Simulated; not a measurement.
## Liquid Al2O3 at 2400 K (210 atoms): cost and accuracy of settings

Aim: see how far forces, energy, pressure and gap of liquid Al2O3 at 2400 K (210 atoms) move when the settings change, and what each change costs. A setting counts as converged where the r.m.s. difference of forces stays under 1 % of the r.m.s. force.

Method: Kohn-Sham DFT, PBE, PAW (set soft_2), plane waves.

**1. The structure**

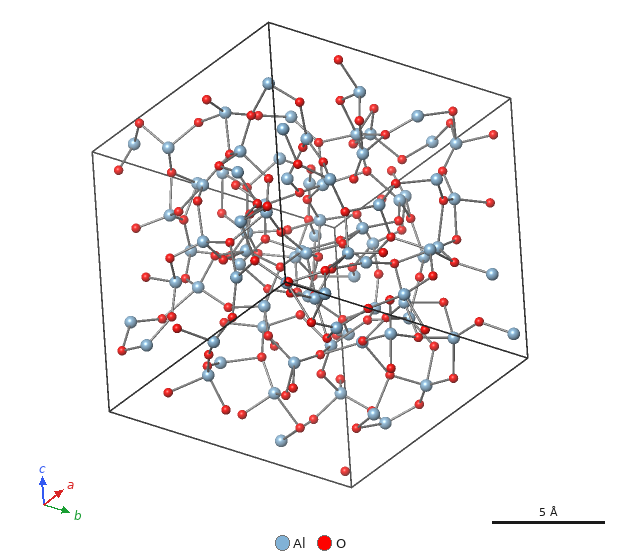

The starting structure, seen from a free direction (aluminium light blue, oxygen red). Bonds to atoms that aren't drawn are left out. Some periodic images of atoms are drawn too.

The cell holds 210 atoms: 84 Al and 126 O. Its edges and angles: a = 13.450 Å, b = 13.450 Å, c = 13.450 Å, α = 90.0°, β = 90.0°, γ = 90.0°. 210 atoms (84 Al, 126 O) placed at random at 2.92 g/cm³, melted at 4500 K for 20 ps at fixed volume with the Morse and Coulomb pair potential with partial charges (Pedone, Malavasi, Menziani, Cormack and Segre, J. Phys. Chem. B 110, 11780 (2006)). Snapshot at the end of a hold of 20 ps at 2400 K and fixed volume. The starting density is a measured one.

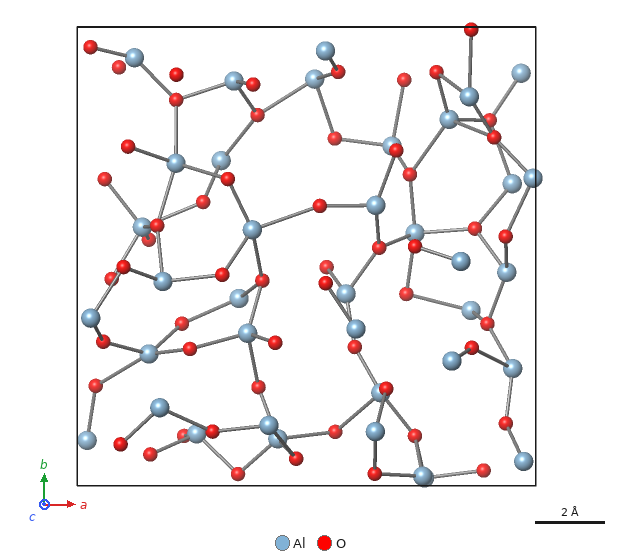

A slice 6 Å thick through the middle of the cell. Bonds to atoms that aren't drawn are left out.

Before any run, some limits are plain. The network of bonds at the start is that of the classical potential that made the cell, and needn't be the one that DFT or experiment would give. Only the Γ point is sampled, in a cell whose shortest periodic width is 13 Å.

**2. Plane-wave single point**

The first run fixes the reference, at a cutoff of 420 eV.

Input file input.yaml:

```yaml
crystal:
  lattice:
    - [13.4504, 0.0, 0.0]
    - [0.0, 13.4504, 0.0]
    - [0.0, 0.0, 13.4504]
  atoms:
    - { symbol: Al, position: [0.64976, 0.3928, 0.22662] }
    - { symbol: Al, position: [0.64997, 0.11769, 0.71219] }
    - { symbol: Al, position: [0.31376, 0.70862, 0.30561] }
    - { symbol: Al, position: [0.20394, 0.26838, 0.11676] }
    - { symbol: Al, position: [0.70573, 0.57011, 0.88272] }
    - { symbol: Al, position: [0.90584, 0.23642, 0.07167] }
    - { symbol: Al, position: [0.18677, 0.44508, 0.60456] }
    - { symbol: Al, position: [0.93804, 0.99586, 0.12281] }
    - { symbol: Al, position: [0.87339, 0.08217, 0.85175] }
    - { symbol: Al, position: [0.34147, 0.6749, 0.76361] }
    - { symbol: Al, position: [0.32437, 0.06934, 0.87413] }
    - { symbol: Al, position: [0.10107, 0.74802, 0.76215] }
    - { symbol: Al, position: [0.51763, 0.88634, 0.3611] }
    - { symbol: Al, position: [0.60773, 0.34156, 0.69347] }
    - { symbol: Al, position: [0.64841, 0.93105, 0.98723] }
    - { symbol: Al, position: [0.3431, 0.89062, 0.7359] }
    - { symbol: Al, position: [0.68624, 0.74054, 0.29475] }
    - { symbol: Al, position: [0.15634, 0.28722, 0.48433] }
    - { symbol: Al, position: [0.75725, 0.01674, 0.35905] }
    - { symbol: Al, position: [0.61728, 0.69686, 0.96474] }
    - { symbol: Al, position: [0.38171, 0.55783, 0.59031] }
    - { symbol: Al, position: [0.1246, 0.93302, 0.50924] }
    - { symbol: Al, position: [0.15701, 0.85918, 0.24335] }
    - { symbol: Al, position: [0.23142, 0.72682, 0.97556] }
    - { symbol: Al, position: [0.94847, 0.65826, 0.34318] }
    - { symbol: Al, position: [0.81689, 0.27162, 0.72221] }
    - { symbol: Al, position: [0.73962, 0.89621, 0.17706] }
    - { symbol: Al, position: [0.31721, 0.54106, 0.97414] }
    - { symbol: Al, position: [0.99382, 0.6702, 0.59446] }
    - { symbol: Al, position: [0.93649, 0.46518, 0.46516] }
    - { symbol: Al, position: [0.17992, 0.16984, 0.71565] }
    - { symbol: Al, position: [0.77616, 0.37684, 0.04538] }
    [... 172 atom lines left out ...]
    - { symbol: O, position: [0.83496, 0.58976, 0.8224] }
    - { symbol: O, position: [0.0269, 0.50822, 0.89869] }
    - { symbol: O, position: [0.67366, 0.21127, 0.62266] }
    - { symbol: O, position: [0.05671, 0.3138, 0.57594] }
    - { symbol: O, position: [0.36727, 0.6193, 0.21771] }
    - { symbol: O, position: [0.64146, 0.43895, 0.09141] }
kpoints:
  mp_grid: { grid: [1, 1, 1] }
hamiltonian:
  xc: pbe
scf:
  occupations: { method: fermi_dirac, width: 0.05 }
output:
  forces: true
  stress: true
  populations: intrinsic
  dos:
    method: { smearing: { sigma: 0.15 } }
    de: 0.1
    projected: { site_lists: { Al: [Al], O: [O] } }
  eigenvalues: true
  write_density: true
  write_potential: true
  volumetric_format: npy
```

On the command line:

```
dft run input.yaml --threads 16 --pin off --max-ram 31232MiB --backend cpu --events-out ev --progress --plain --runs-dir out
```

Numbers of over 12 decimals in the logs are rounded to 6 here.

Output:

```text
Engine: dft, x86_64-unknown-linux-gnu
Pseudopotentials: kind: paw
Pseudopotential: Al, paw, valence charge 3, recommended cutoff 420 eV (normal), Al.paw
Pseudopotential: O, paw, valence charge 6, recommended cutoff 420 eV (normal), O.paw
Functional definition: PBE
  parameter kappa = 0.804
  parameter beta = 0.066725
  exchange = pbe_x(kappa = kappa, mu = beta*pi^2/3)
  correlation = pbe_c(beta = beta)
Crystal: 210 atoms, lattice volume = 2433.356 Å³
Basis set: ecut = 420 eV, 47497 PW (Γ), exchange–correlation on 180×180×180 points (8 copies of the dense FFT grid, shifted against one another)
Bands: 714, of which v1, the nominal top of the filled ones, is band 504 counted from 1 (503 counted from 0)
Symmetry: 1 space group operations
Space group: P1 (ITA 1), of the structure as read, at distance tolerance 1.3e-4 Å
k-points: 1
Non-local potential: Al, projectors of the file, l = 0: 2, l = 1: 2, l = 2: 1
Non-local potential: O, projectors of the file, l = 0: 2, l = 1: 2, l = 2: 1
PAW form: soft (Blöchl's): semilocal exchange-correlation on the pseudo side does not see the compensation charge
PAW one-centre angular grid: Al, 110 points (default); XC on 64 Gauss nodes
PAW one-centre angular grid: O, 110 points (default); XC on 64 Gauss nodes
Initial density: superposition of atomic densities (neutral atoms: chi_scale 0, normalization atom), corrected by the library's trained network
Initial wavefunctions: pseudopotential atomic-orbital guess
Functional: x = pbe(κ = 0.804, μ = 0.219515), c = pbe(β = 0.066725)
SCF iter   1: F=—  HF=-116830.749028 eV  |F-HF|=—  |Δ(HF+E_count)|=         —  Δρ=3.52e-3  dr2=4.68e-1  ethr=1.77e-3  ⟨swp⟩=6.0  Hψ=3203  notcnv=0  defer=76
preconditioner: auto → Resta (q_TF=auto, 2.356 Å⁻¹)  ε∞=3.7  [insulator: Δε(μ)=1.434 eV  Ē_g=14.570 eV  σ=0.050 eV  W_gap=1.00  n_scr=514 (ndim 8)  ℏωp=23.9 eV  f_vac=0.036  D(μ)=0.00/eV (n_scr^D=0)  ε∞_Penn≈3.7]
SCF iter   2: F=—  HF=-116830.679545 eV  |F-HF|=—  |Δ(HF+E_count)|=   6.95e-2  Δρ=1.94e-3  dr2=1.12e-1  ethr=4.64e-5  ⟨swp⟩=2.0  Hψ=1215  notcnv=0  defer=201
SCF iter   3: F=—  HF=-116830.674522 eV  |F-HF|=—  |Δ(HF+E_count)|=   5.02e-3  Δρ=9.43e-4  dr2=3.62e-2  ethr=1.12e-5  ⟨swp⟩=2.0  Hψ=919  notcnv=0  defer=201
SCF iter   4: F=—  HF=-116830.670577 eV  |F-HF|=—  |Δ(HF+E_count)|=   3.95e-3  Δρ=3.48e-4  dr2=3.10e-3  ethr=3.59e-6  ⟨swp⟩=2.0  Hψ=918  notcnv=0  defer=201
SCF iter   5: F=—  HF=-116830.670662 eV  |F-HF|=—  |Δ(HF+E_count)|=   8.48e-5  Δρ=2.16e-4  dr2=1.06e-3  ethr=3.07e-7  ⟨swp⟩=2.0  Hψ=1237  notcnv=0  defer=203
SCF iter   6: F=—  HF=-116830.670672 eV  |F-HF|=—  |Δ(HF+E_count)|=   9.71e-6  Δρ=5.65e-5  dr2=7.73e-5  ethr=1.05e-7  ⟨swp⟩=2.0  Hψ=926  notcnv=0  defer=203
SCF iter   7: F=—  HF=-116830.672470 eV  |F-HF|=—  |Δ(HF+E_count)|=   1.80e-3  Δρ=3.28e-5  dr2=2.47e-5  ethr=7.67e-9  ⟨swp⟩=2.0  Hψ=1015  notcnv=0  defer=203
SCF iter   8: F=—  HF=-116830.672478 eV  |F-HF|=—  |Δ(HF+E_count)|=   8.19e-6  Δρ=1.14e-5  dr2=3.36e-6  ethr=2.45e-9  ⟨swp⟩=2.0  Hψ=918  notcnv=0  defer=203
SCF iter   9: F=—  HF=-116830.672481 eV  |F-HF|=—  |Δ(HF+E_count)|=   2.87e-6  Δρ=7.90e-6  dr2=1.45e-6  ethr=3.33e-10  ⟨swp⟩=2.0  Hψ=1015  notcnv=0  defer=203
SCF iter  10: F=—  HF=-116830.672481 eV  |F-HF|=—  |Δ(HF+E_count)|=   9.79e-8  Δρ=2.31e-6  dr2=1.31e-7  ethr=1.44e-10  ⟨swp⟩=2.0  Hψ=973  notcnv=0  defer=203
SCF iter  11: F=-116830.672481 eV  HF=-116830.672481 eV  |F-HF|=5.68e-9  |Δ(HF+E_count)|=   1.13e-7  Δρ=1.46e-6  dr2=4.98e-8  ethr=9.92e-12  ⟨swp⟩=19.0  Hψ=5568  notcnv=0
SCF 1 converged in 11 iterations: F = -116830.672481 eV  dr2 = 4.98e-8
  greatest PAW one-centre occupation: 0.875 electrons in one spin orbital (limit 2), on the O atom at site 110 (counted from 0), in its partial waves of l = 0
SCF converged after 11 iterations
Free energy (F): -116830.672481 eV
Harris-Foulkes:  -116830.672481 eV  (|F-HF|=5.68e-9)
Internal energy: -116830.672425 eV  (E = F + TS)
E sigma→0 (E₀):  -116830.672453 eV
Entropy (-TS):   -0.000056 eV (-0.000 meV/atom)
Fermi energy:    6.488435 eV
--- Per-component energies (eV) ---
  E_band       = -1971.031764
  E_kinetic    = 24532.209175
  E_local      = -57004.161233  (includes V_loc(G=0)·N_el)
  E_nonlocal   = 6890.604382
  E_hartree    = 21481.021029
  E_xc         = -12754.332307
  E_vxc        = -14449.604523  (∫ρ·V_xc dr)
  E_paw        = -59262.908407  (= ΣΔE_a)
  E_vpaw       = -4902.443326  (= ΣTr[D̂ρ^β])
  E_aug_tail   = 0.316252  (compensation charges beyond the density's cutoff)
  E_ewald      = -40713.421315
  E_smearing   = -0.000056  (= −TS)
  E_closure    = 0.000000  (closes the sum)
  Σ components = -116830.672481   (vs F -116830.672481, Δ=0.00e0)
--- Forces (eV/Å), atoms counted from 1 ---
  atom   1  Al    -8.26720266     3.24812516    -7.13813546
  atom   2  Al     0.51461953     1.18590169     3.78177344
  atom   3  Al     0.98308936    -2.34617371     3.97369876
  atom   4  Al    -6.02548463     2.63591191    -0.22426373
  atom   5  Al     2.42592816    -3.30870267    -0.92955570
  atom   6  Al     3.63081642     0.83758688    -4.83420833
  atom   7  Al     1.44653846     0.70529150    -2.13327377
  atom   8  Al     1.49993796    -0.34849345    -1.83028289
  atom   9  Al    -5.23696893     3.15493238    -3.19054230
  atom  10  Al    -3.14051959     2.90048557    -0.83618421
  atom  11  Al    -0.87451188     0.21845254     4.94356113
  atom  12  Al     4.28716532     3.92537204    -0.37603635
  atom  13  Al     0.65759502    -2.52028214     2.19846046
  atom  14  Al     1.33916013    -4.42340987    -1.21966260
[...]
atom 209  O      3.78039491     3.25871938     1.54846119
  atom 210  O      0.08983095    -1.19203242    -0.21496673
  max |Σ_I F_I| component: 1.90e-4 eV/Å
--- Stress (GPa, compression-positive) ---
        9.021418      -2.041417       0.488572
       -2.041418       5.189894      -1.170851
        0.488572      -1.170847       4.418412
  P = ⅓ Tr σ = 6.2099 GPa (62.099 kbar)
--- Band table (eV) ---
  k-point 0: bands = ["-16.2049", "-15.3431", "-15.2314", "-15.0779", [... 698 levels ...], "15.2754", "15.3310", "15.3685", "15.3862", "15.4032", "15.4372", "15.4689", "15.4757", "15.4943", "15.5269", "15.5524", "15.5663"]
--- intrinsic populations: 210 sites ---
  site symbol       q [e]
     0     Al      1.6635
     1     Al      1.6917
     2     Al      1.7119
[...]
209      O      6.8513
  spilling = 0.000000 (of n_electrons = 1008.000000)
```

Run time: 13 s. Hardware: 16 threads of AMD EPYC 9R45, shared host; peak memory 4.3 GiB.

Reading the cycles: dr2 is the Hartree energy of the density residual (eV), the measure of convergence; HF is the Harris–Foulkes estimate of the energy, which meets the free energy F at convergence.

The run gave:

| Quantity | Value |
| --- | --- |
| free energy | -116830.6725 eV |
| free energy per atom | -556.3365 eV/atom |
| SCF cycles | 11 |
| pressure | 6.21 GPa |
| r.m.s. force component | 2.555 eV/Å |
| longest force | 11.71 eV/Å |
| Fermi energy | 6.488 eV |
| gap (highest filled to lowest empty level) | 1.063 eV |

The r.m.s. force component of 2.6 eV/Å and the pressure of 6.2 GPa set the scale for the differences below.

**3. Support functions low**

With localised support functions most steps grow linearly with size, though the diagonalisation grows faster unless the density matrix is cut; this run measures error and cost at this size.

This step: Kohn-Sham DFT, PBE, PAW (set soft_2), localised support functions (low).

input.yaml, the sections that differ from step 2:

```yaml
scf:
  occupations: { method: fermi_dirac, width: 0.05 }
  eigensolver: { kind: { support_functions: { accuracy: low } } }
  max_iter: 150
output:
  forces: true
  stress: true
  populations: true
  dos:
    method: { smearing: { sigma: 0.1 } }
    de: 0.1
    projected: { site_lists: { Al: [Al], O: [O] } }
  eigenvalues: true
# crystal, kpoints, hamiltonian: as in step 2
```

Output:

```text
Warning: scf.eigensolver.kind.support_functions: disabling space-group detection — the functions' gradient is summed over unrotated k-points, so no spatial operation reduces the k-mesh or symmetrises the density; time reversal is kept, so that k and −k are solved as one point where they differ and the mesh holds both, and exact exchange and, on two spinor components, a DFT+U term hold to it where the run has them: [...]
settings of this run that can trade accuracy for cost: scf.eigensolver.kind.support_functions; scf.eigensolver.kind.support_functions.accuracy: low [...]
[...]
Crystal: 210 atoms, lattice volume = 2433.356 Å³
Basis set: ecut = 420 eV, 47497 PW (Γ), exchange–correlation on 192×192×192 points (8 copies of the dense FFT grid, shifted against one another)
Bands: 605, of which v1, the nominal top of the filled ones, is band 504 counted from 1 (503 counted from 0)
Symmetry: 1 space group operations
k-points: 1
[...]
SCF iter   1: F=—  HF=-116827.899215 eV  |F-HF|=—  |Δ(HF+E_count)|=         —  Δρ=1.36e-1  dr2=4.69e2  ethr=1.00e-1
[...]
SCF iter  12: F=—  HF=-116831.586800 eV  |F-HF|=—  |Δ(HF+E_count)|=   3.98e-3  Δρ=3.67e-5  dr2=4.55e-5  ethr=2.83e-8  κ⁻¹=7.2e-5(r=7)
SCF iter  13: F=-116831.594066 eV  HF=-116831.594074 eV  |F-HF|=8.14e-6  |Δ(HF+E_count)|=   7.27e-3  Δρ=2.75e-5  dr2=1.99e-5  ethr=4.51e-9
SCF 1 converged in 13 iterations: F = -116831.653438 eV  dr2 = 1.99e-5
[...]
output.dos: on the support functions the solved levels are converged up to 5.000 eV from the Fermi level, so that the curves end at 4.406 eV, below the run's highest bands: a larger scf.n_extra_bands or scf.max_iter (beside forces or a stress its default or more) can extend them
SCF converged after 13 iterations
Stability not checked: this state was not tested for a lower state beside it, because the mixer in use, unlike msr1, does not test its closes by its own steps (another_mixer; see scf.mixing.algorithm and scf.lower_state_search)
Free energy (F): -116831.653438 eV
[...]
Internal energy: -116831.653382 eV  (E = F + TS)
E sigma→0 (E₀):  -116831.653410 eV
Entropy (-TS):   -0.000056 eV (-0.000 meV/atom)
Fermi energy:    6.488606 eV
[...]
Σ components = -116831.653438   (vs F -116831.653438, Δ=0.00e0)
--- Forces (eV/Å), atoms counted from 1 ---
  atom   1  Al    -8.26578759     3.24852242    -7.13797671
  atom   2  Al     0.51339333     1.18701937     3.78106645
  atom   3  Al     0.98329550    -2.34746471     3.97368451
  atom   4  Al    -6.02470765     2.63508821    -0.22391375
[...]
atom 210  O      0.08961966    -1.19236616    -0.21377469
  max |Σ_I F_I| component: 5.29e-3 eV/Å
--- Stress (GPa, compression-positive) ---
        9.042063      -2.041403       0.489983
       -2.041402       5.212514      -1.170335
        0.489984      -1.170332       4.439974
  P = ⅓ Tr σ = 6.2315 GPa (62.315 kbar)
--- Band table (eV) ---
[...]
--- Löwdin populations: 210 sites ---
  site symbol       q [e]
     0     Al      1.6543
     1     Al      1.6846
     2     Al      1.7044
[...]
209      O      6.7936
  spilling = 0.008836 (of n_electrons = 1008.000000)
[...]
```

It took 38 s on 16 threads; peak memory 4.9 GiB.

The program notes that the band table was not solved further than the SCF left it and it switched symmetry off.

Keys that differ from the reference: support_functions.accuracy = "low" and scf.max_iter = 150.

Forces differ from the reference by 0.97 meV/Å r.m.s., 0.038 % of their size, well within a tolerance of 1 %; the energy by -4.7 meV/atom and the pressure by +0.022 GPa. It took 38 s and 13 cycles; the reference's time can't be set against it, since the two runs asked for unlike analyses. The two runs also began from different starting densities, which bears on cycles and time.

**4. Norm-conserving potentials (1240 eV)**

The potentials are swapped, which tests an error that a higher cutoff doesn't remove. Both sets freeze the same number of core electrons. Besides, the cutoff goes from 420 to 1240 eV.

This step: Kohn-Sham DFT, PBE, norm-conserving pseudopotentials, plane waves.

input.yaml, the sections that differ from step 3:

```yaml
hamiltonian:
  xc: pbe
  pseudopotentials: { kind: nc }
scf:
  occupations: { method: fermi_dirac, width: 0.05 }
output:
  forces: true
  stress: true
  populations: true
  dos:
    method: { smearing: { sigma: 0.15 } }
    de: 0.1
    projected: { site_lists: { Al: [Al], O: [O] } }
  eigenvalues: true
# crystal, kpoints: as in step 3
```

Output:

```text
[...]
Crystal: 210 atoms, lattice volume = 2433.356 Å³
Basis set: ecut = 1240 eV, 241377 PW (Γ), exchange–correlation on 320×320×320 points (8 copies of the dense FFT grid, shifted against one another)
Bands: 714, of which v1, the nominal top of the filled ones, is band 504 counted from 1 (503 counted from 0)
Symmetry: 1 space group operations
[...]
k-points: 1
[...]
SCF iter   1: F=—  HF=-72863.591986 eV  |F-HF|=—  |Δ(HF+E_count)|=         —  Δρ=1.36e-1  dr2=4.65e2  ethr=3.10e-3  ⟨swp⟩=6.0  Hψ=3209  notcnv=0  defer=62
[...]
SCF iter  14: F=—  HF=-72728.985468 eV  |F-HF|=—  |Δ(HF+E_count)|=   3.07e-7  Δρ=2.31e-6  dr2=1.06e-7  ethr=4.26e-11  ⟨swp⟩=2.0  Hψ=1015  notcnv=0  defer=203
SCF iter  15: F=-72728.985469 eV  HF=-72728.985469 eV  |F-HF|=7.73e-9  |Δ(HF+E_count)|=   2.28e-8  Δρ=1.26e-6  dr2=3.17e-8  ethr=9.92e-12  ⟨swp⟩=16.0  Hψ=4957  notcnv=0
SCF 1 converged in 15 iterations: F = -72728.985469 eV  dr2 = 3.17e-8
SCF converged after 15 iterations
Free energy (F): -72728.985469 eV
[...]
Internal energy: -72728.985409 eV  (E = F + TS)
E sigma→0 (E₀):  -72728.985439 eV
Entropy (-TS):   -0.000059 eV (-0.000 meV/atom)
Fermi energy:    6.441799 eV
[...]
Σ components = -72728.985469   (vs F -72728.985469, Δ=0.00e0)
--- Forces (eV/Å), atoms counted from 1 ---
  atom   1  Al    -8.25875380     3.27170807    -7.12849853
  atom   2  Al     0.49552134     1.20192257     3.76863771
  atom   3  Al     1.02366466    -2.36425163     3.99023981
  atom   4  Al    -6.01687693     2.62298516    -0.22717530
[...]
atom 210  O      0.09624400    -1.20747396    -0.20117807
  max |Σ_I F_I| component: 5.76e-5 eV/Å
--- Stress (GPa, compression-positive) ---
        8.986144      -2.032214       0.487309
       -2.032214       5.089632      -1.178331
        0.487309      -1.178331       4.302860
  P = ⅓ Tr σ = 6.1262 GPa (61.262 kbar)
--- Band table (eV) ---
[...]
--- Löwdin populations: 210 sites ---
  site symbol       q [e]
     0     Al      1.6872
     1     Al      1.7122
     2     Al      1.7270
[...]
209      O      6.7815
  spilling = 0.008958 (of n_electrons = 1008.000000)
```

Wall time 48 s (16 threads); peak memory 17 GiB.

Forces differ from the reference by 23 meV/Å r.m.s., 0.91 % of their size; the pressure by -0.084 GPa and the gap by -0.0057 eV. It took 48 s and 15 cycles; the reference's time can't be set against it, since the two runs asked for unlike analyses.

(Continued in part 2 of 3.)

[Logs are printed without paths, hosts, clocks, repeated set-up lines and the standing remarks that a program may print on its own settings, such as how far it seeks lower states.]

[Hosts, paths, dates, database ids (printed as entryN), source tags and the programs' standing remarks are cut or masked in the printed files.]
